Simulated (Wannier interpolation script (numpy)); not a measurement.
# CrO₂: a map of the Berry curvature

CrO₂, tetragonal, space group P4₂/mnm (No. 136), a = 4.421 Å and c = 2.917 Å. The curvature comes from a PBE run with spin–orbit coupling in the unnamed code, interpolated by Wannier functions on 3 × 3 × 4 k-points. The map shows the x component of the Berry curvature of the filled states on the plane through Γ at right angles to y, over one repeat of the reciprocal lattice. Here x lies along a and z along c. The majority spins point along +x; turning them round would reverse the colours.

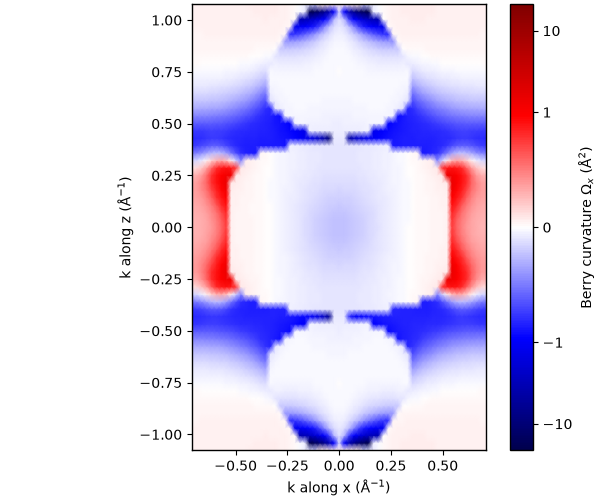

The curvature is very uneven: 5 % of the points hold half of its total size. Sampled on 61 × 61 points, the values run from −21 to 1.4 Å², and the colour scale is logarithmic away from zero. The points lie 0.024 Å⁻¹ apart; finer structure doesn't show, so thin lines can break up into dashes, and the extremes depend on the spacing. Large values arise where a filled and an empty band nearly touch. Sums over the zone, such as the Hall conductivity, therefore need dense meshes.

Values given without a source come from calculations.

Run time: 3.6 min on 8 threads of Arm Neoverse V1, shared host (Wannier interpolation script, sums over meshes up to 75×75×100, PBE, spin-orbit, CrO2, 6 atoms, k-mesh 3×3×4, cutoff 900 eV). The earlier runs whose files it reads are not counted.
